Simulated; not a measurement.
# MgTe: reflectivity and absorption

MgTe in the cubic space group F4̄3m, with a = 6.464 Å. The response was computed with PBE, for independent particles, on a mesh of 4 × 4 × 4 k-points, with Gaussian lines of 0.25 eV full width. The curves follow from the dielectric function.

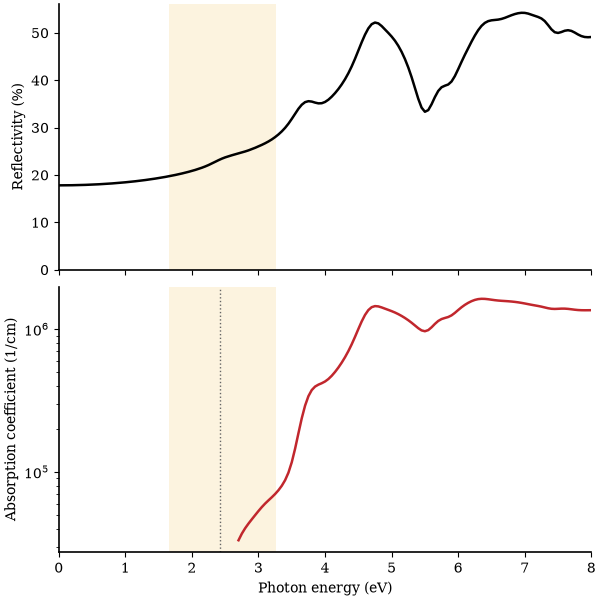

At normal incidence a surface in air reflects 20.9 % of light of 2.0 eV. The dotted line marks the smallest vertical gap on the mesh, 2.42 eV. The absorption curve is drawn from 2.7 eV on, since nearer the gap the width of the lines shapes it. At 3.5 eV the coefficient is 120000 per cm, so the intensity falls to 1/e within 85.5 nm. Visible light is shaded.

Small bumps, above all near the onset, can be left over from the k-mesh. Excitons are missing, so measured absorption is stronger near its onset. Local fields are left out too. PBE as a rule gives too small a gap, while the missing spin–orbit coupling, sizeable for Te, as a rule widens it. This is not the usual form of MgTe, which has the space group P6₃mc.

The run (SCF and optical response, PBE, MgTe, 2 atoms, k-mesh 6×6×6, cutoff 420 eV, dense mesh 4×4×4) took 2.7 s on 4 threads of Arm Neoverse V2, shared host.
